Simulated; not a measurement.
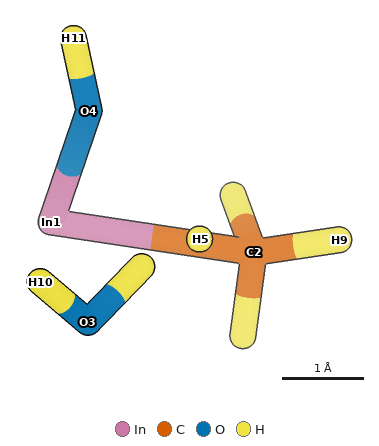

Fig. 1: The input geometry (stick view, seen at a tilt; atoms are numbered from 1 in the order of the input). Sticks mark near contacts. Bond lengths as drawn: C–H 1.08 to 1.09 Å, C–In 2.55 Å, H–O 0.95 to 1.01 Å and In–O 2.14 Å.

**Run report: CH$_{7}$InO$_{2}$, geometry relaxation (part 1 of 2)**

- system: CH$_{7}$InO$_{2}$
- method: RKS PBE0-D4/def2-SVP

The input holds or restrains some coordinates. Figures and captions count atoms from 1; the log counts them from 0 in places.

### Input file
```yaml
crystal:
  periodic: [false, false, false]
  atoms:
    - {symbol: In, position_ang: [-0.796800, 0.574000, 1.380600]}
    - {symbol: C, position_ang: [0.812200, 1.178100, -0.501300]}
    - {symbol: O, position_ang: [-1.604900, -0.714900, -0.735600]}
    - {symbol: O, position_ang: [0.214100, -1.305100, 1.184700]}
    - {symbol: H, position_ang: [0.237000, -0.077000, -0.538300]}
    - {symbol: H, position_ang: [-0.610300, -0.591100, -0.576700]}
    - {symbol: H, position_ang: [0.084600, 1.876800, -0.901200]}
    - {symbol: H, position_ang: [1.196800, 1.471100, 0.462600]}
    - {symbol: H, position_ang: [1.658800, 1.116600, -1.187700]}
    - {symbol: H, position_ang: [-1.804600, -1.561600, -0.323000]}
    - {symbol: H, position_ang: [0.613100, -1.966900, 1.735800]}
basis:
  gaussian: {orbitals: def2-SVP}
hamiltonian: {xc: pbe0, dispersion: d4}
relax: {f_tol: 0.04, max_steps: 150, escape_saddle: false, constraints: [{distance: [0, 5]}, {distance: [1, 4]}, {distance: [0, 1]}, {distance: [4, 5]}]}
```

Run on 8 threads of Intel Xeon, 31 GiB of memory available, shared host.

Launch command:
```bash
dft run in.yaml --threads 8 --pin off --events-out ev --progress --plain --max-ram 19148MiB
```

### The program's output
```
Functional definition: PBE0
  name "PBE0"
  cite "Adamo & Barone, J. Chem. Phys. 110, 6158 (1999) doi:10.1063/1.478522"
  cite "Perdew, Burke & Ernzerhof, Phys. Rev. Lett. 77, 3865 (1996) doi:10.1103/PhysRevLett.77.3865"
  parent pbe
  parameter a = 0.25
  parameter kappa = 0.804
  parameter beta = 0.06672455060314922
  exchange = (1 - a)*pbe_x(kappa = kappa, mu = beta*pi^2/3) + a*exact_x
  correlation = pbe_c(beta = beta)
1193 factors; integrals over basis functions are off by at most 4.7e-4 eV
mean field evaluation 1: about -10397.4150 eV, gradient 7.3e1 eV
mean field evaluation 2: about -10322.4615 eV, gradient 1.8e2 eV
mean field evaluation 4: about -10407.4137 eV, gradient 1.1e1 eV
mean field evaluation 8: about -10407.6492 eV, gradient 2.8e-1 eV
mean field evaluation 16: about -10407.6819 eV, gradient 4.2e-5 eV
mean field -10407.68189656 eV, -382.4752551184 hartree, gradient 4.2e-5 eV, S^2 0.000000; 0 other end points of the search recorded, 0 dependent functions left out
the calculation of the forces begins
reference -10407.68192841 eV, -382.4752562888 hartree; 25, 25 occupied and 78, 78 virtual orbitals, 1193 factors
relax step   1: F+E_penalty+E_count = -10407.85064791 eV  Δ(F+E_penalty+E_count) = +0.000e0 eV  max|allowed force component| = 7.545e-1 eV/Å  Δτ_max = 0.0000 Å  (27 SCF iters, accepted)
  distance In 0 - H 5 held at 2.285446 Å   reaction = -7.1143e-1 eV/Å
  distance C 1 - H 4 held at 1.381123 Å   reaction = +4.0303e0 eV/Å
  distance In 0 - C 1 held at 2.548601 Å   reaction = -1.8892e0 eV/Å
  distance H 4 - H 5 held at 0.991812 Å   reaction = -3.6776e0 eV/Å
these checks for a lower state are left out or cut short: starts, cluster_reference, orbital_swaps, neighbouring_geometries, increment
1193 factors; integrals over basis functions are off by at most 5.3e-4 eV
mean field -10407.80479592 eV, -382.4797715868 hartree, gradient 7.5e-6 eV, S^2 0.000000; 0 other end points of the search recorded, 0 dependent functions left out
[... from here on the field's lines of each further geometry are left out, up to the last ...]
relax step   2: F+E_penalty+E_count = -10407.97852679 eV  Δ(F+E_penalty+E_count) = -1.279e-1 eV  max|allowed force component| = 3.854e-1 eV/Å  Δτ_max = 0.1929 Å  (29 SCF iters, accepted)
relax step   3: F+E_penalty+E_count = -10408.02196405 eV  Δ(F+E_penalty+E_count) = -4.344e-2 eV  max|allowed force component| = 5.777e-1 eV/Å  Δτ_max = 0.1252 Å  (30 SCF iters, accepted)
relax step   4: F+E_penalty+E_count = -10408.02133722 eV  Δ(F+E_penalty+E_count) = +6.268e-4 eV  max|allowed force component| = 1.620e0 eV/Å  Δτ_max = 0.1629 Å  (30 SCF iters, rejected (line search))
relax step   5: F+E_penalty+E_count = -10408.08649020 eV  Δ(F+E_penalty+E_count) = -6.453e-2 eV  max|allowed force component| = 4.287e-1 eV/Å  Δτ_max = 0.0823 Å  (30 SCF iters, accepted)
relax step   6: F+E_penalty+E_count = -10408.12621099 eV  Δ(F+E_penalty+E_count) = -3.972e-2 eV  max|allowed force component| = 6.556e-1 eV/Å  Δτ_max = 0.0980 Å  (30 SCF iters, accepted)
relax step   7: F+E_penalty+E_count = -10408.15610912 eV  Δ(F+E_penalty+E_count) = -2.990e-2 eV  max|allowed force component| = 1.884e-1 eV/Å  Δτ_max = 0.1500 Å  (30 SCF iters, accepted)
relax step   8: F+E_penalty+E_count = -10408.16902782 eV  Δ(F+E_penalty+E_count) = -1.292e-2 eV  max|allowed force component| = 1.011e-1 eV/Å  Δτ_max = 0.1075 Å  (29 SCF iters, accepted)
relax step   9: F+E_penalty+E_count = -10408.16928430 eV  Δ(F+E_penalty+E_count) = -2.565e-4 eV  max|allowed force component| = 7.468e-1 eV/Å  Δτ_max = 0.1951 Å  (29 SCF iters, accepted)
relax step  10: F+E_penalty+E_count = -10408.19096038 eV  Δ(F+E_penalty+E_count) = -2.168e-2 eV  max|allowed force component| = 1.968e-1 eV/Å  Δτ_max = 0.0491 Å  (31 SCF iters, accepted)
relax step  11: F+E_penalty+E_count = -10408.19761155 eV  Δ(F+E_penalty+E_count) = -6.651e-3 eV  max|allowed force component| = 1.559e-1 eV/Å  Δτ_max = 0.0636 Å  (30 SCF iters, accepted)
relax step  12: F+E_penalty+E_count = -10408.20524605 eV  Δ(F+E_penalty+E_count) = -7.635e-3 eV  max|allowed force component| = 2.131e-1 eV/Å  Δτ_max = 0.0795 Å  (29 SCF iters, accepted)
relax step  13: F+E_penalty+E_count = -10408.19184813 eV  Δ(F+E_penalty+E_count) = +1.340e-2 eV  max|allowed force component| = 7.052e-1 eV/Å  Δτ_max = 0.1990 Å  (28 SCF iters, rejected (line search))
relax step  14: F+E_penalty+E_count = -10408.21471998 eV  Δ(F+E_penalty+E_count) = -9.474e-3 eV  max|allowed force component| = 4.215e-2 eV/Å  Δτ_max = 0.1002 Å  (30 SCF iters, accepted)
relax step  15: F+E_penalty+E_count = -10408.21764548 eV  Δ(F+E_penalty+E_count) = -2.926e-3 eV  max|allowed force component| = 2.671e-1 eV/Å  Δτ_max = 0.0971 Å  (30 SCF iters, accepted)
relax step  16: F+E_penalty+E_count = -10408.22231857 eV  Δ(F+E_penalty+E_count) = -4.673e-3 eV  max|allowed force component| = 1.482e-1 eV/Å  Δτ_max = 0.0383 Å  (30 SCF iters, accepted)
relax step  17: F+E_penalty+E_count = -10408.22910066 eV  Δ(F+E_penalty+E_count) = -6.782e-3 eV  max|allowed force component| = 1.803e-1 eV/Å  Δτ_max = 0.1215 Å  (29 SCF iters, accepted)
relax step  18: F+E_penalty+E_count = -10408.22875112 eV  Δ(F+E_penalty+E_count) = +3.495e-4 eV  max|allowed force component| = 4.264e-1 eV/Å  Δτ_max = 0.1580 Å  (29 SCF iters, rejected (line search))
relax step  19: F+E_penalty+E_count = -10408.23655156 eV  Δ(F+E_penalty+E_count) = -7.451e-3 eV  max|allowed force component| = 9.131e-2 eV/Å  Δτ_max = 0.0790 Å  (30 SCF iters, accepted)
relax step  20: F+E_penalty+E_count = -10408.24275565 eV  Δ(F+E_penalty+E_count) = -6.204e-3 eV  max|allowed force component| = 1.115e-1 eV/Å  Δτ_max = 0.0952 Å  (29 SCF iters, accepted)
relax step  21: F+E_penalty+E_count = -10408.24241552 eV  Δ(F+E_penalty+E_count) = +3.401e-4 eV  max|allowed force component| = 3.809e-1 eV/Å  Δτ_max = 0.1485 Å  (29 SCF iters, rejected (line search))
relax step  22: F+E_penalty+E_count = -10408.24922311 eV  Δ(F+E_penalty+E_count) = -6.467e-3 eV  max|allowed force component| = 7.564e-2 eV/Å  Δτ_max = 0.0743 Å  (29 SCF iters, accepted)
relax step  23: F+E_penalty+E_count = -10408.25424548 eV  Δ(F+E_penalty+E_count) = -5.022e-3 eV  max|allowed force component| = 1.232e-1 eV/Å  Δτ_max = 0.0726 Å  (29 SCF iters, accepted)
relax step  24: F+E_penalty+E_count = -10408.25559993 eV  Δ(F+E_penalty+E_count) = -1.354e-3 eV  max|allowed force component| = 2.413e-1 eV/Å  Δτ_max = 0.1076 Å  (29 SCF iters, accepted)
relax step  25: F+E_penalty+E_count = -10408.25571739 eV  Δ(F+E_penalty+E_count) = -1.175e-4 eV  max|allowed force component| = 1.851e-1 eV/Å  Δτ_max = 0.0532 Å  (29 SCF iters, accepted)
relax step  26: F+E_penalty+E_count = -10408.26011115 eV  Δ(F+E_penalty+E_count) = -4.394e-3 eV  max|allowed force component| = 1.002e-1 eV/Å  Δτ_max = 0.0404 Å  (30 SCF iters, accepted)
relax step  27: F+E_penalty+E_count = -10408.26075556 eV  Δ(F+E_penalty+E_count) = -6.444e-4 eV  max|allowed force component| = 4.113e-2 eV/Å  Δτ_max = 0.0175 Å  (30 SCF iters, accepted)
the calculation of the forces begins
reference -10408.08703753 eV, -382.4901437743 hartree; 25, 25 occupied and 78, 78 virtual orbitals, 1193 factors
relax step  28: F+E_penalty+E_count = -10408.26077659 eV  Δ(F+E_penalty+E_count) = -2.103e-5 eV  max|allowed force component| = 2.239e-2 eV/Å  Δτ_max = 0.0236 Å  (32 SCF iters, accepted)
  distance In 0 - H 5 held at 2.285446 Å   reaction = -9.1563e-1 eV/Å
  distance C 1 - H 4 held at 1.381123 Å   reaction = +3.9229e0 eV/Å
  distance In 0 - C 1 held at 2.548601 Å   reaction = -1.8797e0 eV/Å
  distance H 4 - H 5 held at 0.991812 Å   reaction = -3.0708e0 eV/Å
1193 factors; integrals over basis functions are off by at most 5.7e-4 eV
mean field evaluation 224: about -10408.0870 eV, gradient 3.4e-5 eV
```

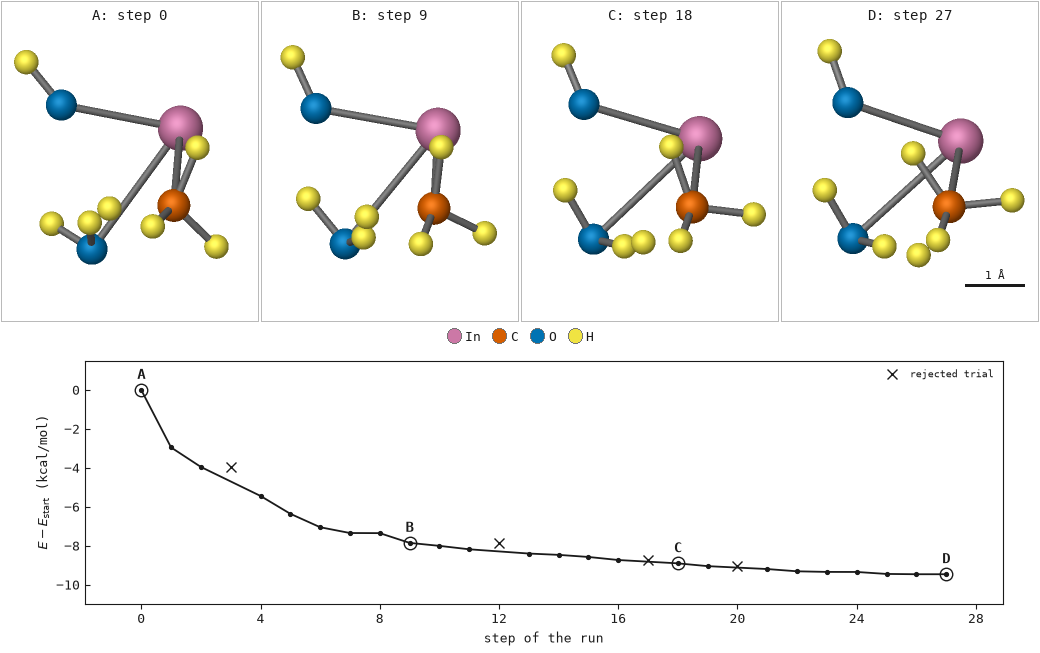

Fig. 2: Frames of the restrained relaxation (ball-and-stick view, seen at a tilt) above the curves, on which the letters mark them (the first geometry is step 0 here and step 1 in the log).

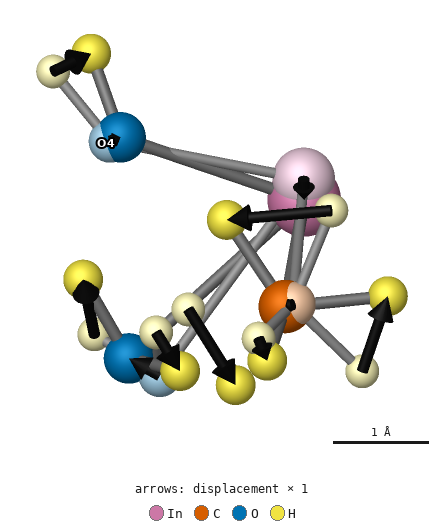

Fig. 3: Start (faint) and end (solid) with the displacements as black arrows, at true length (ball-and-stick view, seen at a tilt). The two geometries are laid on each other by the best rigid fit. The energy falls by 9.46 kcal/mol in 27 geometry steps. The largest force component goes from 0.75 to 0.022 eV/Å. The line search rejected the trial steps at points 3, 12, 17, 20 (counted from 0) and went back. The largest move after the best rigid fit is that of H8, 1.12 Å. By element the largest moves are H 1.12 Å, O 0.37 Å, In 0.26 Å, C 0.10 Å. Among the contacts that change: In1–O3 2.606 → 2.508 Å, O3–H10 0.963 → 1.001 Å, C2–H8 1.078 → 1.100 Å, O3–H6 1.015 → 0.998 Å. Among the angles that change: In1–O3–H10 98.7° → 76.5°, In1–O4–H11 139.2° → 119.4°, In1–C2–H7 90.1° → 76.1°. (Atoms are counted from 1 in the order of the input.)

```
mean field -10408.08700612 eV, -382.4901426200 hartree, gradient 8.2e-6 eV, S^2 0.000000; 1 other end points of the search recorded, 0 dependent functions left out
the calculation of the forces begins
reference -10408.08703753 eV, -382.4901437743 hartree; 25, 25 occupied and 78, 78 virtual orbitals, 1193 factors
Total energy: -10408.26080800 eV, -382.4965297213 hartree
Atom 0 at    -1.073931     0.562001     1.162276 Å, force    -1.468692    -0.037891     2.059533 eV/Å
Atom 1 at     0.768603     1.106384    -0.512264 Å, force    -1.546911    -1.511499    -3.040756 eV/Å
Atom 2 at    -1.420366    -1.107587    -0.676370 Å, force     0.011697     0.014304     0.008065 eV/Å
Atom 3 at     0.201470    -1.172185     1.272241 Å, force    -0.013394     0.022063     0.012756 eV/Å
Atom 4 at    -0.255697     0.433196    -1.148760 Å, force     4.633226     4.346978     1.088668 eV/Å
Atom 5 at    -0.811253    -0.354417    -0.914848 Å, force    -1.617016    -2.808977    -0.115424 eV/Å
Atom 6 at     0.415506     2.088488    -0.180337 Å, force     0.000399     0.001414    -0.001182 eV/Å
Atom 7 at     1.164455     0.417123     0.248005 Å, force    -0.002780     0.001317    -0.003841 eV/Å
Atom 8 at     1.507331     1.235048    -1.319519 Å, force    -0.003563    -0.000058    -0.004433 eV/Å
Atom 9 at    -0.804763    -1.580916    -0.044015 Å, force    -0.003441    -0.005265     0.001100 eV/Å
Atom 10 at     0.308644    -1.627136     2.113491 Å, force     0.010475    -0.022386    -0.004486 eV/Å
Dipole moment:     0.370611     0.322858     0.007330 e Å
```

### Trajectory as extended XYZ (Å, eV, eV/Å), 28 frames, from step=1 to step=28
```
11
Properties=species:S:1:pos:R:3:forces:R:3 step=1 energy=-10407.85065
In   -0.7968    0.5740    1.3806   -1.0853  -0.3862   2.2121
C     0.8122    1.1781   -0.5013   -0.9777  -3.3905  -1.8168
O    -1.6049   -0.7149   -0.7356    0.3858   0.5408  -0.1986
O     0.2141   -1.3051    1.1847   -0.5988   0.7545  -0.6783
H     0.2370   -0.0770   -0.5383    4.8849   5.1271   0.3039
H    -0.6103   -0.5911   -0.5767   -3.2950  -2.2506  -0.7698
H     0.0846    1.8768   -0.9012   -0.3169   0.3437  -0.0622
H     1.1968    1.4711    0.4626    0.2535  -0.0004   0.5776
H     1.6588    1.1166   -1.1877    0.2243  -0.1896  -0.2807
H    -1.8046   -1.5616   -0.3230    0.3394  -0.2572   0.2135
H     0.6131   -1.9669    1.7358    0.1857  -0.2917   0.4992
11
Properties=species:S:1:pos:R:3:forces:R:3 step=2 energy=-10407.97853
In   -0.8291    0.5952    1.3682   -1.2535   0.0691   1.9915
C     0.7996    1.1746   -0.5046   -0.2361  -3.0814  -1.4822
O    -1.5405   -0.7327   -0.7346   -0.0658   0.2407  -0.2512
O     0.1026   -1.2760    1.1425    0.0556  -0.3546   0.0031
H     0.3170   -0.1188   -0.5441    4.3964   5.2404   0.3771
H    -0.5591   -0.5830   -0.5716   -3.1174  -1.9336  -0.7830
H     0.0093    1.9239   -0.7300    0.3459  -0.3854   0.0726
H     1.3369    1.3586    0.4471   -0.1783  -0.1125  -0.3560
H     1.5473    1.1414   -1.3278   -0.2364   0.1598   0.2162
H    -1.6850   -1.5888   -0.3062    0.2887   0.0202   0.1250
H     0.5009   -1.8942    1.7610    0.0008   0.1373   0.0868
11
Properties=species:S:1:pos:R:3:forces:R:3 step=3 energy=-10408.02196
In   -0.8435    0.5754    1.3526   -1.2720   0.1216   2.0075
C     0.7982    1.1501   -0.5102    0.0277  -3.0196  -1.4226
O    -1.5070   -0.7087   -0.8096   -0.0446  -0.1967   0.3249
O     0.0428   -1.3219    1.1595    0.1925  -0.5777   0.3060
H     0.3706   -0.1630   -0.5323    4.3274   5.0865   0.3997
H    -0.5344   -0.5621   -0.6054   -3.0641  -1.5568  -1.0852
H    -0.0493    1.8643   -0.6369    0.4968  -0.3961  -0.0011
H     1.3926    1.3051    0.4149   -0.2578  -0.0298  -0.3822
H     1.4864    1.2160   -1.3899   -0.3661   0.0113   0.3870
H    -1.6650   -1.5121   -0.2776    0.2207   0.1699  -0.1971
H     0.5086   -1.8431    1.8349   -0.2605   0.3874  -0.3369
11
Properties=species:S:1:pos:R:3:forces:R:3 step=4 energy=-10408.02134 accepted=F
In   -0.8113    0.5895    1.3760   -1.3257  -0.0851   2.0869
C     0.8039    1.1407   -0.5169    0.0739  -3.0552  -1.5071
O    -1.5355   -0.6576   -0.7621    0.2918  -1.6204   0.5990
O    -0.0517   -1.3756    1.1894    0.6189  -0.6511   0.6787
H     0.3806   -0.1740   -0.5074    4.3205   4.7878   0.3774
H    -0.5503   -0.4983   -0.6169   -3.2525  -1.1296  -1.2243
H    -0.0540    1.8391   -0.6081    0.3796  -0.2666  -0.0028
H     1.4343    1.3020    0.3764   -0.2054   0.0069  -0.2104
H     1.4449    1.2330   -1.4278   -0.3038  -0.1031   0.3695
H    -1.5660   -1.5912   -0.3799    0.0090   1.5726  -0.4100
H     0.5050   -1.8076    1.8772   -0.6062   0.5439  -0.7570
11
Properties=species:S:1:pos:R:3:forces:R:3 step=5 energy=-10408.08649
In   -0.8524    0.5575    1.3462   -1.3174   0.1094   2.1434
C     0.7975    1.1371   -0.5078    0.0866  -3.1751  -1.4042
O    -1.5226   -0.6717   -0.7718    0.1709  -0.2020   0.1939
O    -0.0085   -1.3711    1.1439    0.1833  -0.4287   0.2558
H     0.3933   -0.1836   -0.5007    4.2743   4.7462   0.5535
H    -0.5347   -0.4973   -0.6562   -3.2679  -1.2354  -1.3137
H    -0.0621    1.8203   -0.6553    0.3344  -0.2073   0.0071
H     1.3803    1.3232    0.4122   -0.1681  -0.0140  -0.2316
H     1.4800    1.2008   -1.3839   -0.2256   0.0092   0.2388
H    -1.5917   -1.4950   -0.2488    0.1682   0.1373  -0.1579
H     0.5208   -1.8201    1.8220   -0.2387   0.2604  -0.2851
11
Properties=species:S:1:pos:R:3:forces:R:3 step=6 energy=-10408.12621
In   -0.8455    0.5584    1.3586   -1.3345  -0.0693   2.1455
C     0.7934    1.1223   -0.5099    0.0979  -3.2628  -1.2455
O    -1.5420   -0.6601   -0.7426    0.6556  -0.2753   0.2088
O    -0.0546   -1.4113    1.1397    0.1881  -0.1787   0.2313
H     0.3915   -0.1984   -0.4704    4.1847   4.3702   0.5918
H    -0.5522   -0.4093   -0.6910   -3.6695  -1.0740  -1.4603
H    -0.0527    1.8042   -0.6682    0.0379  -0.0411  -0.0020
H     1.3712    1.3283    0.4006   -0.0303   0.0106  -0.0369
H     1.4674    1.1829   -1.3809   -0.0155  -0.0454  -0.0008
H    -1.4955   -1.5139   -0.2515    0.0974   0.4315  -0.1892
H     0.5190   -1.8032    1.8155   -0.2118   0.1344  -0.2427
11
Properties=species:S:1:pos:R:3:forces:R:3 step=7 energy=-10408.15611
In   -0.8446    0.5502    1.3536   -1.3399  -0.0247   2.2660
C     0.7871    1.1239   -0.5181    0.0206  -3.3067  -1.3254
O    -1.5323   -0.6832   -0.7254    0.0200  -0.1884  -0.0206
O    -0.0649   -1.4234    1.1590    0.0217  -0.0881  -0.0089
H     0.3555   -0.1878   -0.4928    4.3249   4.2662   0.6338
H    -0.5941   -0.3325   -0.7395   -3.0040  -0.7460  -1.5161
H    -0.0445    1.8252   -0.6617    0.0247  -0.0138  -0.0163
H     1.3750    1.3099    0.3880    0.0057   0.0183   0.0064
H     1.4540    1.1705   -1.3958   -0.0150  -0.0189   0.0129
H    -1.3512   -1.5027   -0.2121   -0.0078   0.0821   0.0130
H     0.4601   -1.8502    1.8445   -0.0509   0.0201  -0.0448
```

The PBE0-D4/def2-SVP run behind this (11 atoms in its input) took 45 s of wall time on 8 threads of Intel Xeon Platinum 8488C. The machine was shared, and the program was a development build.
